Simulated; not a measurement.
**SiH₄O (singlet): inputs that go wrong at distance O1–H3 along a hydrogen transfer = 0.960 Å**

2 inputs are run for SiH₄O (singlet) as typed; the log has to tell whether the result can be used and what must change.

The runs use an electronic-structure code, Gaussian basis; the settings change from run to run.

7 further runs of the same task are left out: 2 for a mislabelled method, 5 that didn't finish.

## Step 1: The system

The geometry derives from fragments relaxed apart (PBE0/def2-TZVP) and kept rigid, so it is no stationary point. A hydrogen atom is moved between rigid fragments.

6 atoms, charge 0, spin multiplicity 1.

Atoms are counted from 1 here; the program's logs count them from 0.

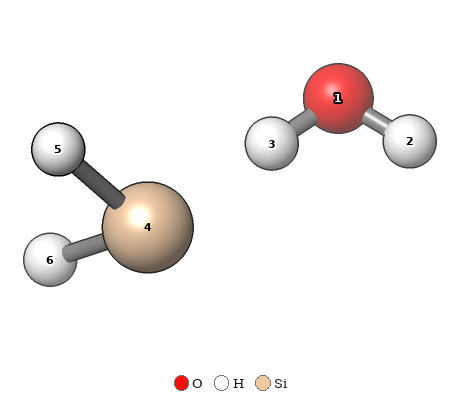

The geometry (oxygen red, hydrogen white, silicon light orange); atoms are numbered from 1 in the order of the file.

## Step 2: Input 1

in.yaml

```yaml
crystal:
  periodic: [false, false, false]
  atoms:
    - {symbol: O, position_ang: [-1.759651, 0.017219, 0.000000]}
    - {symbol: H, position_ang: [-2.008961, 0.943795, 0.000000]}
    - {symbol: H, position_ang: [-0.800122, 0.017219, 0.000000]}
    - {symbol: Si, position_ang: [0.988349, 0.017219, 0.000000]}
    - {symbol: H, position_ang: [1.600529, -0.857065, 1.090012]}
    - {symbol: H, position_ang: [1.600529, -0.857065, -1.090012]}
basis:
  gaussian: {orbitals: cc-pVDZ}
magnetization: {spin_polarized: false}
hamiltonian: {pseudopotentials: {relativity: none}}
correlation: {method: ccsd_t, frozen_orbitals: {O: 0}}
scf: {omitted_lower_state_checks: [cluster_reference]}
output: {forces: true}
```

Started as:

```sh
$ dft run in.yaml --threads 1 --pin off --events-out ev --progress --plain --max-ram 2393MiB
```

Standard output:

```text
Functional definition: HF
  name "HF"
  cite "Fock, Z. Phys. 61, 126 (1930) doi:10.1007/BF01340294"
  parent pbe
  exchange = exact_x
  correlation = 0
these checks for a lower state are left out or cut short: cluster_reference
Error: "frozen_orbitals" has no count for H
```

It took 0.06 s on 1 thread of Intel Xeon Platinum 8375C at 2.90GHz, shared host.

What is wrong: The run was refused. The frozen-orbital counts are incomplete or too large. To mend it, leave frozen_orbitals out, or give each element a count that its core has.

## Step 3: Input 2

in.yaml

```yaml
crystal:
  periodic: [false, false, false]
  atoms:
    - {symbol: O, position_ang: [-1.759651, 0.017219, 0.000000]}
    - {symbol: H, position_ang: [-2.008961, 0.943795, 0.000000]}
    - {symbol: H, position_ang: [-0.800122, 0.017219, 0.000000]}
    - {symbol: Si, position_ang: [0.988349, 0.017219, 0.000000]}
    - {symbol: H, position_ang: [1.600529, -0.857065, 1.090012]}
    - {symbol: H, position_ang: [1.600529, -0.857065, -1.090012]}
basis:
  gaussian: {orbitals: STO-3G}
magnetization: {spin_polarized: false}
correlation: {method: ccsd(t), electrons: outside_noble_gas}
output: {forces: true}
```

The command is unchanged.

Standard output:

```text
Error: YAML parse error: error: line 13 column 23: unknown variant `ccsd(t)`, expected one of mp2, rpa, ccsd, ccsd_t, bccd, bccd_t, ccsdt, ccsdt_q, ccsdt_q_b, ccsdtq, fci, sc_nevpt2, fic_nevpt4_sd, fic_mrcisd_q, fic_mrcisd_q_relaxed
  --> <input>:13:23
   |
11 |   gaussian: {orbitals: STO-3G}
12 | magnetization: {spin_polarized: false}
13 | correlation: {method: ccsd(t), electrons: outside_noble_gas}
   |                       ^ unknown variant `ccsd(t)`, expected one of mp2, rpa, ccsd, ccsd_t, bccd, bccd_t, ccsdt, ccsdt_q, ccsdt_q_b, ccsdtq, fci, sc_nevpt2, fic_nevpt4_sd, fic_mrcisd_q, fic_mrcisd_q_relaxed
14 | output: {forces: true}
   |
```

Run time: 0.03 s. Hardware: 1 thread of Intel Xeon Platinum 8375C at 2.90GHz, shared host.

**Diagnosis.** The run was refused. The method's name isn't one that the program knows. Cure: name one from the list in the message.

## Step 4: Summary

```
input                   level    ended                                                  cause    time
    1  CCSD(T) on RHF/cc-pVDZ  refused  the frozen-orbital counts are incomplete or too large  0.06 s
    2        'ccsd(t)'/STO-3G  refused     the method's name isn't one that the program knows  0.03 s
```

2 refused.
